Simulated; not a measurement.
# Run report: Si2NH5Cl2, single-point calculation

System: Si2NH5Cl2, multiplicity 3.
Method: UKS CAM-B3LYP-d3bjatm/def2-TZVPP.

Some settings of this run were made unusual or wrong on purpose. The geometry comes from this level: PBE0-D4/def2-TZVP. Figures and captions count atoms from 1; the log counts them from 0 in places.

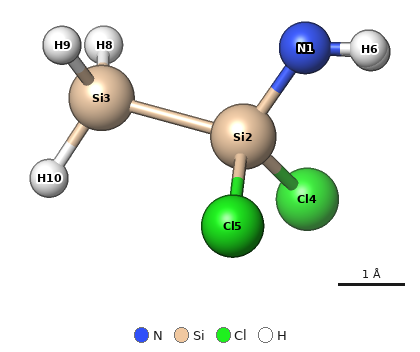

The structure as given in the input (ball-and-stick view, seen at a tilt; atoms are numbered from 1 in the order of the input). Bond lengths as drawn: Cl–Si 2.05 to 2.07 Å, H–H 0.09 Å, H–N 0.97 to 1.01 Å, H–Si 1.48 to 1.49 Å, N–Si 1.70 Å and Si–Si 2.33 Å.

**Outcome**

| quantity | value |
| --- | --- |
| outcome | converged |
| total energy | −42244.0938 eV |
| mean-field energy | −42243.8021 eV |
| dispersion energy | −0.2917 eV |
| ⟨S²⟩ | 2.007 |
| SCF solution under orbital rotations | stable |
| largest force (length of the vector) | 1889.637 eV/Å |
| dipole moment | 0.76 D |
| hardware | 4 threads of Arm Neoverse V1, 23 GiB of memory available, shared host |
| wall time | 20 s (CPU time 74 s) |
| peak memory | 1.2 GiB |

The input was spoiled on purpose: two atoms are placed far too close. The program still converged, but the numbers can't be taken as results for the intended system.

**Input file**
```yaml
crystal:
  periodic: [false, false, false]
  atoms:
    - {symbol: N, position_ang: [-1.245469, 1.254507, 0.307806]}
    - {symbol: Si, position_ang: [-0.276170, 0.257267, -0.666867]}
    - {symbol: Si, position_ang: [1.058540, -1.173433, 0.600969]}
    - {symbol: Cl, position_ang: [-1.572904, -0.791956, -1.862841]}
    - {symbol: Cl, position_ang: [0.985046, 1.295503, -1.936888]}
    - {symbol: H, position_ang: [-2.030937, 1.723316, -0.020656]}
    - {symbol: H, position_ang: [-2.080937, 1.673316, -0.070656]}
    - {symbol: H, position_ang: [0.204812, -2.108057, 1.378148]}
    - {symbol: H, position_ang: [1.875965, -0.358002, 1.539850]}
    - {symbol: H, position_ang: [1.957124, -1.936190, -0.301362]}
basis:
  gaussian: {orbitals: def2-TZVPP, fitting: {mean_field: cc-pVTZ-jkfit}}
magnetization: {spin_polarized: true, initial_magnetization: 2}
hamiltonian: {xc: {name: CAM-B3LYP}, dispersion: d3bjatm}
output: {forces: true}
```

Command:
```bash
dft run in.yaml --threads 4 --pin off --events-out ev --progress --plain --max-ram 10444MiB
```

**Log**
```
Functional definition: CAM-B3LYP
  name "CAM-B3LYP"
  cite "Yanai, Tew & Handy, Chem. Phys. Lett. 393, 51 (2004) doi:10.1016/j.cplett.2004.06.011"
  cite "Iikura, Tsuneda, Yanai & Hirao, J. Chem. Phys. 115, 3540 (2001) doi:10.1063/1.1383587"
  cite "Becke, Phys. Rev. A 38, 3098 (1988) doi:10.1103/PhysRevA.38.3098"
  cite "Lee, Yang & Parr, Phys. Rev. B 37, 785 (1988) doi:10.1103/PhysRevB.37.785"
  cite "Vosko, Wilk & Nusair, Can. J. Phys. 58, 1200 (1980) doi:10.1139/p80-159"
  parameter alpha = 0.19
  parameter beta = 0.46
  parameter omega = 0.33/bohr
  parameter ac = 0.81
  # Exact exchange under (alpha + beta erf(omega r))/r, Becke's under what is left of 1/r.
  exchange = (1 - alpha - beta)*b88_x + beta*b88_x_sr(omega) + alpha*exact_x + beta*exact_x_lr(omega)
  correlation = (1 - ac)*vwn5_c + ac*lyp_c
713 factors; integrals over basis functions are off by at most 1.4e0 eV
713 factors; integrals over basis functions are off by at most 1.3e-6 eV
mean field evaluation 1: about -42228.5820 eV, gradient 5.3e1 eV
mean field evaluation 2: about -42124.0795 eV, gradient 1.2e2 eV
mean field evaluation 4: about -42242.4761 eV, gradient 6.6e0 eV
mean field evaluation 8: about -42243.2443 eV, gradient 4.1e0 eV
mean field evaluation 16: about -42243.8019 eV, gradient 6.0e-5 eV
mean field -42243.80194393 eV, -1552.4310875620 hartree, gradient 5.1e-5 eV, S^2 2.006840; 2 other end points of the search recorded, 0 dependent functions left out
the calculation of the forces begins
reference -42243.80210304 eV, -1552.4310934093 hartree; 38, 36 occupied and 231, 233 virtual orbitals, 713 factors
Total energy: -42244.09375610 eV, -1552.4418114616 hartree
Atom 0 at    -1.245469     1.254507     0.307806 Å, force    15.958251    -7.817377     7.786715 eV/Å
Atom 1 at    -0.276170     0.257267    -0.666867 Å, force     1.846633    -1.432109    -0.556467 eV/Å
Atom 2 at     1.058540    -1.173433     0.600969 Å, force     0.048930    -0.151053    -0.103239 eV/Å
Atom 3 at    -1.572904    -0.791956    -1.862841 Å, force    -0.277586    -0.033875    -0.024673 eV/Å
Atom 4 at     0.985046     1.295503    -1.936888 Å, force    -0.356478     0.190894     0.293013 eV/Å
Atom 5 at    -2.030937     1.723316    -0.020656 Å, force  1080.008204  1092.508298  1085.199722 eV/Å
Atom 6 at    -2.080937     1.673316    -0.070656 Å, force -1097.163787 -1083.254779 -1092.482147 eV/Å
Atom 7 at     0.204812    -2.108057     1.378148 Å, force     0.060630     0.098498    -0.073177 eV/Å
Atom 8 at     1.875965    -0.358002     1.539850 Å, force    -0.131668    -0.057382    -0.168070 eV/Å
Atom 9 at     1.957124    -1.936190    -0.301362 Å, force     0.006870    -0.051116     0.128323 eV/Å
Dipole moment:    -0.091371     0.054903     0.116947 e Å
```
